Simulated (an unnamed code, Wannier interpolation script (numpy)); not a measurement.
# Strain and the Hall conductivities of CaHg

Aim: follow the Hall conductivities of CaHg as the cell is strained.

Calculated with the unnamed code; PBE, plane waves, spinors with spin–orbit coupling; Wannier interpolation.

## 1. Starting point

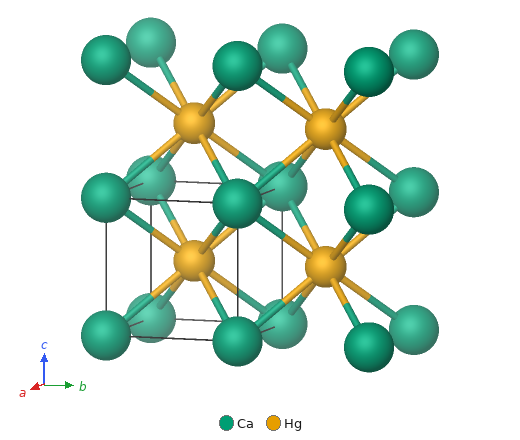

The starting structure, seen slightly off an axis (calcium teal, mercury orange). 1×2×2 cells are drawn. Some periodic images of atoms are drawn too.

The cell is taken from the Materials Project. The cell comes from a database of computed structures and need not be a phase that has been made.

## 2. Self-consistent run, the unnamed code

A spin Hall current needs spin–orbit coupling here, so the states are spinors from the start. The run fixes the density and the energy scale for the windows of the Wannier step. A path through the zone is solved too, as a test for the model.

Contents of input.yaml:

```yaml
crystal:
  lattice:
    - [3.75465468, 0.0, 0.0]
    - [0.0, 3.75465468, 0.0]
    - [0.0, 0.0, 3.75465468]
  atoms:
    - { symbol: Ca, position: [0.0, 0.0, 0.0] }
    - { symbol: Hg, position: [0.5, 0.5, 0.5] }
kpoints:
  mp_grid: { grid: [6, 6, 6] }
  band_path:
    path:
      - [0.0, 0.0, 0.0]
      - [0.0, 0.5, 0.0]
      - [0.5, 0.5, 0.0]
      - [0.0, 0.0, 0.0]
      - [0.5, 0.5, 0.5]
      - [0.0, 0.5, 0.0]
    npoints: 15
scf:
  occupations: { method: fermi_dirac, width: 0.05 }
  n_extra_bands: 24
  max_iter: 120
hamiltonian:
  xc: pbe
magnetization:
  noncollinear: true
  spin_orbit: true
output:
  write_bands: true
  eigenvalues: true
checkpoint:
  write: ck
```

The run is started by

```sh
> dft run input.yaml --threads 4 --pin off --max-ram 9216MiB --backend cpu --events-out ev --progress --plain --runs-dir out
```

Numbers of over 12 decimals in the logs are rounded to 6 here.

What it wrote:

```text
scf.n_extra_bands = 24 over 30 filled bands (N_el = 30.0): the run solves 54 bands
Engine: dft, x86_64-unknown-linux-gnu
Pseudopotentials: kind: paw_fr
Pseudopotential: Ca, paw_fr, valence charge 10, recommended cutoff 420 eV (normal), Ca.paw#standard-fr
Pseudopotential: Hg, paw_fr, valence charge 20, recommended cutoff 420 eV (normal), Hg.paw#standard-fr
Functional definition: PBE
[...]
k-point 0: bands = [... 26 lower, 4.8507, 4.8507, 12.8297, 12.8297, 12.8297, 12.8297, 14.5501, 14.5501, ... 20 higher]
  k-point 1: bands = [... 26 lower, 4.8299, 4.8299, 12.0139, 12.0139, 12.8100, 12.8100, 14.0189, 14.0189, ... 20 higher]
  k-point 2: bands = [... 26 lower, 5.2633, 5.2633, 9.7946, 9.7946, 12.7682, 12.7682, 13.3953, 13.3953, ... 20 higher]
  k-point 19: bands = [... 26 lower, 9.3341, 9.3341, 9.8279, 9.8279, 10.5761, 10.5761, 10.5761, 10.5761, ... 20 higher]
[key lines of the parts left out:]
SCF converged after 9 iterations
Magnetization: |M| = 0.0000 μB,  M = (+0.0000, +0.0000, +0.0000) μB
Free energy (F): -15672.196462 eV
Fermi energy:    11.092236 eV
```

Elapsed: 5.2 s, on 4 threads of Intel Xeon 6975P-C (Granite Rapids), shared host; peak memory 0.61 GiB; 17 s of CPU time.

This step gave:

```
Fermi energy : 11.09 eV
```

The run, held to time reversal, converged; its Fermi energy lies at 11.09 eV on this program's zero.

## 3. The Wannier set

The dense sums are done on a tight-binding model made from this coarse mesh. The frozen window covers the Fermi energy, where the model has to be best; the outer window reaches high to give the trial orbitals states to project on.

Trial orbitals: Ca 4s, Ca 4p, Ca 3d, Hg 6s, Hg 6p and Hg 5d (36 spinor functions). The windows are counted from the Fermi energy of the run before: outer to 28.0 eV above it, frozen to 3.0 eV.

input.yaml, the sections that differ from step 2:

```yaml
kpoints:
  mp_grid: { grid: [6, 6, 6] }
checkpoint:
  read: ck
output:
  wannier:
    kmesh: [4, 4, 4]
    projections:
      - { species: Ca, l: s, shell: 4 }
      - { species: Ca, l: p, shell: 4 }
      - { species: Ca, l: d, shell: 3 }
      - { species: Hg, l: s, shell: 6 }
      - { species: Hg, l: p, shell: 6 }
      - { species: Hg, l: d, shell: 5 }
    seedname: w
    disentanglement: { window: [2.65, 39.11], frozen_window: [2.65, 14.09] }
# crystal, scf, hamiltonian, magnetization: as in step 2
```

What it wrote:

```text
Ca: the file doesn't list 3d, so it is added from the neutral free atom; the dataset's partial waves leave at most 8.5e-3 of an orbital's norm unspanned inside its sphere
Ca: the file doesn't list 4p, so it is added from the neutral free atom; the dataset's partial waves leave at most 1.1e-3 of an orbital's norm unspanned inside its sphere
[...]
k-point 0: bands = [... 26 lower, 4.8505, 4.8505, 12.8298, 12.8298, 12.8298, 12.8298, 14.5500, 14.5500, ... 20 higher]
  k-point 1: bands = [... 26 lower, 4.8297, 4.8297, 12.0139, 12.0139, 12.8101, 12.8101, 14.0189, 14.0189, ... 20 higher]
  k-point 2: bands = [... 26 lower, 5.2632, 5.2632, 9.7946, 9.7946, 12.7683, 12.7683, 13.3954, 13.3954, ... 20 higher]
  k-point 19: bands = [... 26 lower, 9.3340, 9.3340, 9.8279, 9.8279, 10.5762, 10.5762, 10.5762, 10.5762, ... 20 higher]
[key lines of the parts left out:]
SCF converged after 3 iterations
Magnetization: |M| = 0.0000 μB,  M = (+0.0000, +0.0000, +0.0000) μB
Free energy (F): -15672.196462 eV
Fermi energy:    11.092241 eV
```

Run time: 8.8 s. Hardware: 4 threads; peak memory 0.83 GiB.

The run warns that some states missed the solver's threshold; the test on the path below shows whether that reached the model.

The run wrote the overlaps, projections and energies for the next step.

## 4. Interpolation on dense meshes

Now the model is summed over the zone. Several meshes show the convergence; the finer ones use the symmetry of the state to skip equivalent points.

A script picks the subspace from the projections, lowers the spread by a short descent, and takes spin and orbital operators from the orthonormalised projections. Pairs of states closer than 0.02 eV are damped in the spin and orbital sums (the key broadening serves the optics alone). Meshes are rounded to multiples of the Wannier mesh, and the results are averaged over the point group, which imposes its zeros and equalities. The tops of the windows are set anew from the energies on the Wannier mesh. 

Contents of berry.in:

```
seed = w
model = projections
fermi_energy = 11.09224
temperature = 300
threads = 4
electrons = 14
meshes = 28 28 28  56 56 56  84 84 84
reduce_mesh = true
outer_window = 2.65 38.80
frozen_window = 2.65 14.09
subspace_iterations = 15
spread_steps = 150
start = atomic
broadening = 0.05
bands_file = bands.tsv
path = 0 0 0  0 0.5 0  0.5 0.5 0  0 0 0  0.5 0.5 0.5  0 0.5 0
check_window = 1.5
```

The run is started by

```sh
> python berry.py berry.in
```

What it wrote:

```text
Wannier interpolation of Berry-phase quantities

 bands 88, functions 36, k-points 64 (4 4 4), neighbours 6
 states in the outer window: 62 to 68; frozen: 16 to 20
 subspace: Omega_I = 35.7630 A^2 after 15 iterations; least singular value of the projections 1.05e-01; spread descent 40 steps; share on the trial orbitals 0.9880
 total spread 58.7553 A^2
   n      centre (A)                     spread (A^2)
   1    0.0000    0.0000    0.0000     2.1548
   2    0.0000    0.0000    0.0000     2.1548
   3    0.0000    0.0000    0.0000     2.8003
   4    0.0000    0.0000    0.0000     2.8003
   5    0.0000    0.0000    0.0000     2.8001
   6    0.0000    0.0000    0.0000     2.8001
[...]
sums are averaged over 96 operations of the point group (48 with time reversal)
 Fermi level of the model for 14 electrons at 300 K: 11.0194 eV (-73 meV from the typed one)

 bands on the path within 1.5 eV of the Fermi level: miss against the run's own, r.m.s. 23.9 meV, largest 54 meV (384 levels)
 model ready after 7 s

 anomalous Hall conductivity at the Fermi level (S/cm)
   mesh            T = 0: yz          zx          xy    |  T: yz          zx          xy       seconds   points summed
   28   28   28          0.0         0.0         0.0  |         0.0         0.0         0.0      12.0     21952
   56   56   56          0.0         0.0         0.0  |         0.0         0.0         0.0       4.4      7680
   84   84   84          0.0         0.0         0.0  |         0.0         0.0         0.0       9.9     18304
 mesh 28 28 28: spin Hall z:xy x:yz y:zx      27.6      27.6      27.6; orbital     679.9     679.9     679.9; Nernst   0.000   0.000   0.000
 mesh 56 56 56: spin Hall z:xy x:yz y:zx      27.4      27.4      27.4; orbital     678.8     678.8     678.8; Nernst   0.000   0.000   0.000
 mesh 84 84 84: spin Hall z:xy x:yz y:zx      27.7      27.7      27.7; orbital     679.7     679.7     679.7; Nernst   0.000   0.000   0.000
 largest part removed by the averaging on the shifted mesh 28 28 28 (noise of model and mesh): ahc 0, shc 3, ohc 4

 at the Fermi level, T = 300 K: states below 14.000, density of states 1.261 /eV a cell
[...]
plasma energies xx yy zz (eV):    5.475    5.475    5.475
[...]
spin Hall conductivity ((hbar/e) S/cm); rows current, columns field
   x         0.0        0.0        0.0
             0.0        0.0       27.7
             0.0      -27.7        0.0
   y         0.0        0.0      -27.7
             0.0        0.0        0.0
            27.7        0.0        0.0
   z         0.0       27.7        0.0
           -27.7        0.0        0.0
             0.0        0.0        0.0
 orbital (atom-centred) Hall conductivity ((hbar/e) S/cm); rows current, columns field
   x         0.0        0.0        0.0
             0.0        0.0      679.7
             0.0     -679.7        0.0
   y         0.0        0.0     -679.7
             0.0        0.0        0.0
           679.7        0.0        0.0
   z         0.0      679.7        0.0
          -679.7        0.0        0.0
             0.0        0.0        0.0
[...]
done after 33 s
```

It took 33 s on 4 threads; peak memory 0.33 GiB; 1.9 min of CPU time.

Counting electrons on the dense mesh moves the Fermi energy by -73 meV from the typed one; the mesh and smearing of the self-consistent run and the miss of the model all enter. All sums of the script use the moved value.

The model follows the run's bands within 1.5 eV of the Fermi energy to 24 meV r.m.s. and 54 meV at worst, inside the 50 and 400 meV that were set as limits.

On the meshes from coarse to fine the spin Hall component z:xy at 300 K reads 28, 27 and 28 (hbar/e) S/cm. The value is small.

T = 300 K, mesh [84, 84, 84]. Spin Hall conductivity, z:xy = x:yz = y:zx against shift of the Fermi energy, zero at the neutral filling:

| shift of the Fermi energy (eV) | spin Hall conductivity, z:xy = x:yz = y:zx ((hbar/e) S/cm) |
| --- | --- |
| -1.4 | 5 |
| -1.2 | 5.10 |
| -1.0 | 34.4 |
| -0.8 | 78.1 |
| -0.6 | 16.3 |
| -0.4 | -40.7 |
| -0.2 | -84.7 |
| 0.0 | 27.7 |
| 0.2 | 77.8 |
| 0.4 | 102 |
| 0.6 | 109 |
| 0.8 | 99 |
| 1.0 | 67.3 |
| 1.2 | 8.90 |
| 1.4 | -61.5 |

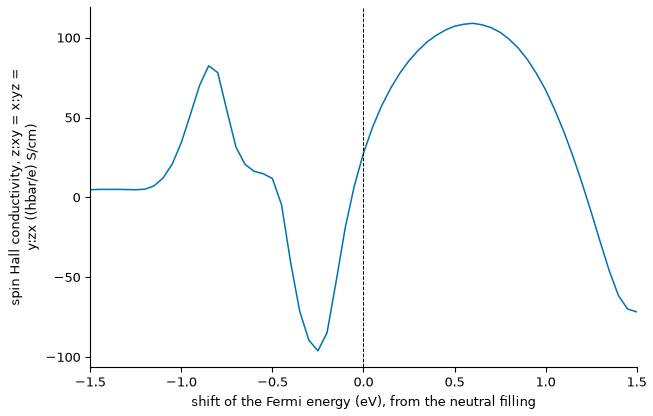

Spin Hall conductivity, z:xy = x:yz = y:zx, plotted against shift of the Fermi energy.

## 5. SCF on spinors, the unnamed code

The cell is changed (volume strain +0.060, counted from the unstrained cell), and the chain is run anew.

The cell differs from the one that the last finished run ended in (a 3.755 → 3.828 Å, b 3.755 → 3.828 Å, c 3.755 → 3.828 Å).

input.yaml, the sections that differ from step 3:

```yaml
crystal:
  lattice:
    - [3.82829406, 0.0, 0.0]
    - [0.0, 3.82829406, 0.0]
    - [0.0, 0.0, 3.82829406]
  atoms:
    - { symbol: Ca, position: [0.0, 0.0, 0.0] }
    - { symbol: Hg, position: [0.5, 0.5, 0.5] }
kpoints:
  mp_grid: { grid: [6, 6, 6] }
  band_path:
    path:
      - [0.0, 0.0, 0.0]
      - [0.0, 0.5, 0.0]
      - [0.5, 0.5, 0.0]
      - [0.0, 0.0, 0.0]
      - [0.5, 0.5, 0.5]
      - [0.0, 0.5, 0.0]
    npoints: 15
output:
  write_bands: true
  eigenvalues: true
checkpoint:
  write: ck
# scf, hamiltonian, magnetization: as in step 3
```

The run is started by

```sh
> dft run input.yaml --threads 4 --pin off --max-ram 9216MiB --backend cpu --events-out ev --progress --plain --runs-dir out
```

What it wrote:

```text
[...]
Crystal: 2 atoms, lattice volume = 56.107 Å³
Basis set: ecut = 420 eV, 1045 PW (Γ)
Bands: 54, of which v1, the nominal top of the filled ones, is band 30 counted from 1 (29 counted from 0)
Symmetry: 48 space group operations + 48 with time reversal
[...]
k-points: 20 of 216
Projection manifold: j_resolved (fully-relativistic pseudo-atomic orbitals)
[...]
k-point 0: bands = [... 26 lower, 4.1611, 4.1611, 12.0041, 12.0041, 12.0041, 12.0041, 13.6179, 13.6179, ... 20 higher]
  k-point 1: bands = [... 26 lower, 4.1420, 4.1420, 11.1829, 11.1829, 11.9961, 11.9961, 13.1321, 13.1321, ... 20 higher]
  k-point 2: bands = [... 26 lower, 4.6210, 4.6210, 9.0298, 9.0298, 11.9789, 11.9789, 12.5593, 12.5593, ... 20 higher]
  k-point 19: bands = [... 26 lower, 8.4297, 8.4297, 9.1930, 9.1930, 9.9005, 9.9005, 9.9005, 9.9005, ... 20 higher]
[key lines of the parts left out:]
SCF converged after 9 iterations
Magnetization: |M| = 0.0000 μB,  M = (+0.0000, +0.0000, +0.0000) μB
Free energy (F): -15672.193248 eV
Fermi energy:    10.329495 eV
```

The job ended after 4.3 s (4 threads; peak memory 0.62 GiB).

Read from the output:

| Property | Result |
| --- | --- |
| Fermi energy | 10.33 eV |

The run, held to time reversal, converged; its Fermi energy lies at 10.33 eV on this program's zero.

## 6. Wannier functions

The Wannier step is made anew for this run.

Trial orbitals: Ca 4s, Ca 4p, Ca 3d, Hg 6s, Hg 6p and Hg 5d (36 spinor functions). The windows are counted from the Fermi energy of the run before: outer to 26.9 eV above it, frozen to 3.0 eV.

input.yaml, the sections that differ from step 5:

```yaml
kpoints:
  mp_grid: { grid: [6, 6, 6] }
checkpoint:
  read: ck
output:
  wannier:
    kmesh: [4, 4, 4]
    projections:
      - { species: Ca, l: s, shell: 4 }
      - { species: Ca, l: p, shell: 4 }
      - { species: Ca, l: d, shell: 3 }
      - { species: Hg, l: s, shell: 6 }
      - { species: Hg, l: p, shell: 6 }
      - { species: Hg, l: d, shell: 5 }
    seedname: w
    disentanglement: { window: [2.0, 37.28], frozen_window: [2.0, 13.33] }
# crystal, scf, hamiltonian, magnetization: as in step 5
```

What it wrote:

```text
[...]
Crystal: 2 atoms, lattice volume = 56.107 Å³
Basis set: ecut = 420 eV, 1045 PW (Γ)
Bands: 54, of which v1, the nominal top of the filled ones, is band 30 counted from 1 (29 counted from 0)
Symmetry: 48 space group operations + 48 with time reversal
[...]
k-points: 20 of 216
Projection manifold: j_resolved (fully-relativistic pseudo-atomic orbitals)
[...]
k-point 0: bands = [... 26 lower, 4.1610, 4.1610, 12.0042, 12.0042, 12.0042, 12.0042, 13.6179, 13.6179, ... 20 higher]
  k-point 1: bands = [... 26 lower, 4.1419, 4.1419, 11.1829, 11.1829, 11.9962, 11.9962, 13.1321, 13.1321, ... 20 higher]
  k-point 2: bands = [... 26 lower, 4.6209, 4.6209, 9.0298, 9.0298, 11.9790, 11.9790, 12.5594, 12.5594, ... 20 higher]
  k-point 19: bands = [... 26 lower, 8.4297, 8.4297, 9.1930, 9.1930, 9.9005, 9.9005, 9.9005, 9.9005, ... 20 higher]
[key lines of the parts left out:]
SCF converged after 3 iterations
Magnetization: |M| = 0.0000 μB,  M = (+0.0000, +0.0000, +0.0000) μB
Free energy (F): -15672.193248 eV
Fermi energy:    10.329497 eV
```

Elapsed: 9 s, on 4 threads; peak memory 0.84 GiB; 29 s of CPU time.

The run warns that some states missed the solver's threshold; the test on the path below shows whether that reached the model.

The run wrote the overlaps, projections and energies for the next step.

## 7. Sums over the zone

The script again builds its own model from the overlaps and sums it.

Contents of berry.in:

```
seed = w
model = projections
fermi_energy = 10.32949
temperature = 300
threads = 4
electrons = 14
meshes = 24 24 24  56 56 56  84 84 84
reduce_mesh = true
outer_window = 2.0 36.74
frozen_window = 2.0 13.33
subspace_iterations = 15
spread_steps = 150
start = atomic
l_leaves_out = 2 5  # p shells of the metals
broadening = 0.1
bands_file = bands.tsv
path = 0 0 0  0 0.5 0  0.5 0.5 0  0 0 0  0.5 0.5 0.5  0 0.5 0
check_window = 1.5
```

The run is started by

```sh
> python berry.py berry.in
```

What it wrote:

```text
Wannier interpolation of Berry-phase quantities

 bands 88, functions 36, k-points 64 (4 4 4), neighbours 6
 states in the outer window: 62 to 68; frozen: 16 to 22
 subspace: Omega_I = 36.5022 A^2 after 15 iterations; least singular value of the projections 1.15e-01; spread descent 43 steps; share on the trial orbitals 0.9885
 total spread 60.1868 A^2
   n      centre (A)                     spread (A^2)
   1    0.0001    0.0002    0.0000     2.2149
   2    0.0001    0.0000    0.0000     2.2149
   3    0.0000    0.0000    0.0000     2.8715
   4    0.0000    0.0000   -0.0001     2.8715
   5   -0.0001    0.0000    0.0000     2.8715
   6   -0.0001    0.0000    0.0000     2.8715
[...]
sums are averaged over 96 operations of the point group (48 with time reversal)
 Fermi level of the model for 14 electrons at 300 K: 10.2512 eV (-78 meV from the typed one)

 bands on the path within 1.5 eV of the Fermi level: miss against the run's own, r.m.s. 22.6 meV, largest 58 meV (416 levels)
 model ready after 7 s

 anomalous Hall conductivity at the Fermi level (S/cm)
   mesh            T = 0: yz          zx          xy    |  T: yz          zx          xy       seconds   points summed
   24   24   24          0.0         0.0         0.0  |         0.0         0.0         0.0       7.7     13824
   56   56   56          0.0         0.0         0.0  |         0.0         0.0         0.0       4.4      7680
   84   84   84          0.0         0.0         0.0  |         0.0         0.0         0.0      10.2     18304
 mesh 24 24 24: spin Hall z:xy x:yz y:zx      40.5      40.5      40.5; orbital     597.1     597.1     597.1; Nernst   0.000   0.000   0.000
 mesh 56 56 56: spin Hall z:xy x:yz y:zx      41.0      41.0      41.0; orbital     598.7     598.7     598.7; Nernst   0.000   0.000   0.000
 mesh 84 84 84: spin Hall z:xy x:yz y:zx      40.8      40.8      40.8; orbital     598.5     598.5     598.5; Nernst   0.000   0.000   0.000
 largest part removed by the averaging on the shifted mesh 24 24 24 (noise of model and mesh): ahc 0, shc 3, ohc 3

 at the Fermi level, T = 300 K: states below 14.000, density of states 1.327 /eV a cell
[...]
plasma energies xx yy zz (eV):    5.280    5.280    5.280
[...]
spin Hall conductivity ((hbar/e) S/cm); rows current, columns field
   x         0.0        0.0        0.0
             0.0        0.0       40.8
             0.0      -40.8        0.0
   y         0.0        0.0      -40.8
             0.0        0.0        0.0
            40.8        0.0        0.0
   z         0.0       40.8        0.0
           -40.8        0.0        0.0
             0.0        0.0        0.0
 orbital (atom-centred) Hall conductivity ((hbar/e) S/cm); rows current, columns field
   x         0.0        0.0        0.0
             0.0        0.0      598.5
             0.0     -598.5        0.0
   y         0.0        0.0     -598.5
             0.0        0.0        0.0
           598.5        0.0        0.0
   z         0.0      598.5        0.0
          -598.5        0.0        0.0
             0.0        0.0        0.0
[...]
done after 29 s
```

The job ended after 30 s (4 threads; peak memory 0.32 GiB).

Counting electrons on the dense mesh moves the Fermi energy by -78 meV from the typed one; the mesh and smearing of the self-consistent run and the miss of the model all enter. All sums of the script use the moved value.

The model follows the run's bands within 1.5 eV of the Fermi energy to 23 meV r.m.s. and 58 meV at worst, inside the 50 and 400 meV that were set as limits.

On the meshes from coarse to fine the spin Hall component z:xy at 300 K reads 40, 41 and 41 (hbar/e) S/cm. The last step changes it by under 1 %, so at the Fermi energy the sum has settled for this model.

(Continued in part 2 of 2.)

[Logs and program files are shortened in this print: banners, set-up blocks, solver, clock and traceback lines can be left out without a mark of their own.]

[Logs are printed without paths, hosts, clocks, repeated set-up lines and the standing remarks that a program may print on its own settings, such as how far it seeks lower states.]

[Hosts, paths, dates, database ids (printed as entryN), source tags and the programs' standing remarks are cut or masked in the printed files.]

[Where a cell is said to come from a database of computed structures, the database is the Materials Project.]

[Lattice constants of own cells that a recipe calls measured were typed without a cited source.]
